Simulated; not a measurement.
## A series of single points on BN

System: BN (R3m, 2 atoms in the cell).
Method: DFT LDA+D3(BJ), scalar-relativistic, plane waves, PAW, PAW set soft_1, no spin polarisation.

The 7 runs differ only in the geometry, by a strain of the cell at fixed fractional positions. Against run 4, the strain is εxx = −0.33 η, εyy = −0.33 η and εzz = η. The structure derives from a Materials Project entry.

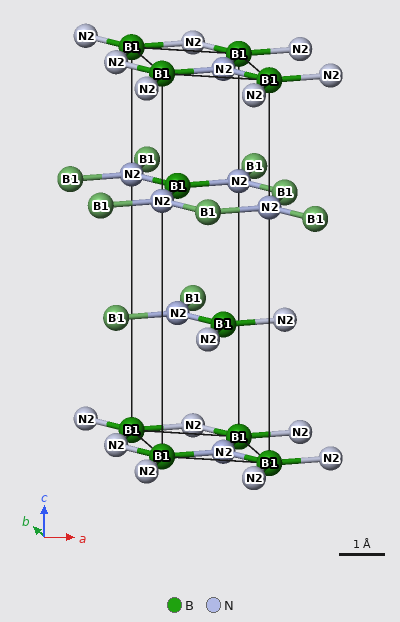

Figure 1. The structure of run 4 (ball-and-stick view of the cell 3 times as large as that of the calculation, set on its symmetry axes, seen slightly off an axis; neighbours outside the cell are drawn fainter; atoms are numbered from 1 in the order of the input).

## Input of run 4
```yaml
crystal:
  lattice:
    - [1.2502, 0.7218033065, 2.9814331618]
    - [-1.2502, 0.7218033065, 2.9814331618]
    - [0.0, -1.4436066131, 2.9814331618]
  atoms:
    - { symbol: B, position: [3.6911e-05, 3.6911e-05, 3.6911e-05] }
    - { symbol: "N", position: [0.332396089, 0.332396089, 0.332396089] }
basis:
  ecutwfc: 520.0
kpoints:
  mp_grid: { grid: [12, 12, 12] }
hamiltonian:
  xc: lda
  pseudopotentials: { kind: paw, paw: { folder: soft_1 } }
  dispersion: d3bj
scf:
  occupations: { method: gaussian, width: 0.05 }
output:
  forces: true
  stress: true
  eigenvalues: true
```

Command:
```bash
dft run input.yaml --threads 1 --pin off --max-ram 2048MiB --backend cpu --events-out ev --progress --plain --runs-dir out
```

Run 6 differs from it as follows:
```diff
-    - [1.2502, 0.7218033065, 2.9814331618]
-    - [-1.2502, 0.7218033065, 2.9814331618]
-    - [0.0, -1.4436066131, 2.9814331618]
+    - [1.2223, 0.705695234, 3.1826666667]
+    - [-1.2223, 0.705695234, 3.1826666667]
+    - [0.0, -1.4113904681, 3.1826666667]
```

## Results, with one run withheld

| run | strain parameter η (%) | free energy per atom, from the lowest run given (meV) | pressure (GPa) | gap on the mesh (eV) |
| --- | --- | --- | --- | --- |
| 1 | −6.7504 | 60.42 | −21.15 | 3.37 |
| 2 | −4.5013 | 32.92 | −16.43 | 3.49 |
| 3 | −2.2513 | 13.69 | −11.40 | 3.61 |
| 4 | 0.0000 | 2.67 | −6.03 | 3.74 |
| 5 | 2.2486 | 0.00 | −0.40 | 3.86 |
| 6 | 6.7483 | ? | ? | ? |
| 7 | 8.9983 | 42.86 | 18.36 | 4.20 |

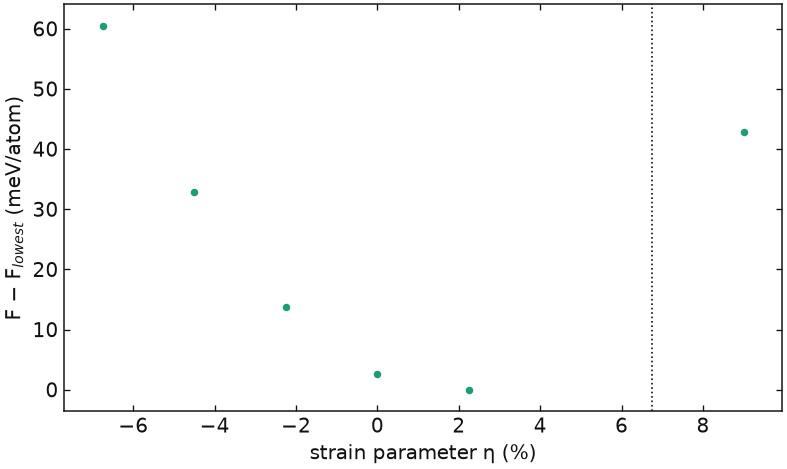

Figure 2. Free energy per atom of the runs given; the dotted line marks run 6.

What should run 6 give?

A cubic polynomial in the coordinate, fitted to the 6 runs given, misses them by at most 0.03 meV per atom. With x = η + 0.3760, it reads F = 3.9218 − 3.6583 x + 0.82321 x² + 0.0010804 x³ (meV per atom). At run 6 it gives 20.03 meV per atom, and the run itself gives 19.90. The fit has its minimum at η = 1.8363 %. The gap on the mesh goes, without turning, from 3.37 eV in run 1 to 4.20 eV in run 7; run 6 has 4.10 eV. These are gaps of this functional on this mesh, which can miss the band edges; they aren't the measured gap.

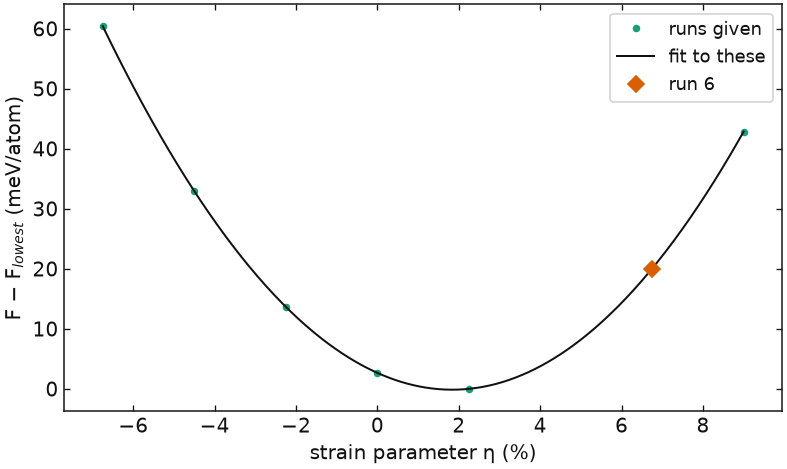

Figure 3. The fit and the withheld run.

## Output, shortened to warnings, some set-up lines, iterations and results (run 6)
```
Warning: [file] the record states the generating functional pbe (its physics header spells it `PBE`), which answers neither for hamiltonian.xc's functional nor for the lda family's — results may be inconsistent (PPs are generated against a specific XC)
Warning: [file] the record states the generating functional pbe (its physics header spells it `PBE`), which answers neither for hamiltonian.xc's functional nor for the lda family's — results may be inconsistent (PPs are generated against a specific XC)
Warning: the engine holds no damping parameters fitted to this dispersion correction and functional, so the run takes those fitted to pbe (hamiltonian.dispersion, under Limitations)
Basis set: ecut = 520 eV, 449 PW (Γ), FFT grids on a1−a3, a2−a3, a3
Symmetry: 6 space group operations
k-points: 189 of 1728 (time reversal used)
Initial density: superposition of atomic densities (chi_scale 0.1, normalization cell, long waves kept (reshape's long-wave potential 0.01 eV rms))
[...]
SCF iter   1: F=—  HF=-528.257833 eV  |F-HF|=—  |Δ(HF+E_count)|=         —  Δρ=1.62e-1  dr2=4.13e0  ethr=3.10e-3  ⟨swp⟩=4.3  Hψ=10205  notcnv=0
SCF iter   2: F=—  HF=-526.789206 eV  |F-HF|=—  |Δ(HF+E_count)|=    1.47e0  Δρ=7.38e-2  dr2=4.78e-1  ethr=3.10e-3  ⟨swp⟩=3.0  Hψ=5159  notcnv=0
SCF iter   3: F=—  HF=-526.643851 eV  |F-HF|=—  |Δ(HF+E_count)|=   1.45e-1  Δρ=2.34e-2  dr2=5.04e-2  ethr=3.10e-3  ⟨swp⟩=2.4  Hψ=3628  notcnv=0
SCF iter   4: F=—  HF=-526.631295 eV  |F-HF|=—  |Δ(HF+E_count)|=   1.26e-2  Δρ=9.68e-3  dr2=8.74e-3  ethr=6.30e-4  ⟨swp⟩=1.5  Hψ=2476  notcnv=0
SCF iter   5: F=—  HF=-526.628824 eV  |F-HF|=—  |Δ(HF+E_count)|=   2.47e-3  Δρ=1.76e-3  dr2=2.81e-4  ethr=1.09e-4  ⟨swp⟩=3.0  Hψ=2953  notcnv=0
SCF iter   6: F=—  HF=-526.628754 eV  |F-HF|=—  |Δ(HF+E_count)|=   6.94e-5  Δρ=2.22e-4  dr2=4.53e-6  ethr=3.51e-6  ⟨swp⟩=1.9  Hψ=2245  notcnv=0
SCF iter   7: F=—  HF=-526.628752 eV  |F-HF|=—  |Δ(HF+E_count)|=   1.97e-6  Δρ=1.36e-5  dr2=1.97e-8  ethr=1.25e-9  ⟨swp⟩=4.1  Hψ=8778  notcnv=0
SCF iter   8: F=-526.628752 eV  HF=-526.628752 eV  |F-HF|=1.31e-11  |Δ(HF+E_count)|=   6.55e-9  Δρ=1.20e-6  dr2=9.32e-11  ethr=2.46e-10  ⟨swp⟩=1.8  Hψ=4883  notcnv=0
SCF 1 converged in 8 iterations: F = -526.628752 eV  dr2 = 9.32e-11
SCF converged after 8 iterations
Free energy (F): -526.628752 eV
Harris-Foulkes:  -526.628752 eV  (|F-HF|=1.31e-11)
Internal energy: -526.628752 eV  (E = F + TS)
E sigma→0 (E₀):  -526.628752 eV
Fermi energy:    7.381125 eV
--- Per-component energies (eV) ---
  E_band       = -15.113121
  E_kinetic    = 184.584076
  E_local      = -316.268190  (includes V_loc(G=0)·N_el)
  E_nonlocal   = 45.656940
  E_hartree    = 105.270597
  E_xc         = -91.758663
  E_vxc        = -113.798960  (∫ρ·V_xc dr)
  E_paw        = -192.452722  (= ΣΔE_a)
  E_vpaw       = -25.828162  (= ΣTr[D̂ρ^β])
  E_aug_tail   = -0.000056  (compensation charges beyond the density's cutoff)
  E_ewald      = -261.474912
  E_disp       = -0.311701  (pairwise vdW)
  E_core_change = 0.125878  (= ΣΔE_core)
  E_smearing   = -0.000000  (= −TS)
  E_closure    = -0.000000  (closes the sum)
  Σ components = -526.628752   (vs F -526.628752, Δ=0.00e0)
--- Forces (eV/Å), atoms counted from 1 ---
  atom   1  B      0.00000000     0.00000000    -0.06645373
  atom   2  N      0.00000000    -0.00000000     0.06646099
  max |Σ_I F_I| component: 7.26e-6 eV/Å
--- Stress (GPa, compression-positive) ---
       19.272878       0.000000       0.000000
        0.000000      19.272878       0.000000
        0.000000       0.000000      -3.192323
  P = ⅓ Tr σ = 11.7845 GPa (117.845 kbar)
```

Notes on the run: the PAW datasets were made with another functional; the dispersion correction has no parameters fitted for this combination and takes those fitted for PBE.

Timing: 7 timed runs behind this (LDA+D3(BJ) single point; inputs of 2 atoms) needed 3.5 to 5.2 s of wall time each (median 4 s), on one thread of AMD EPYC 7R43 (Zen 3). The hosts were shared, so the times are rough. The program was a development build.
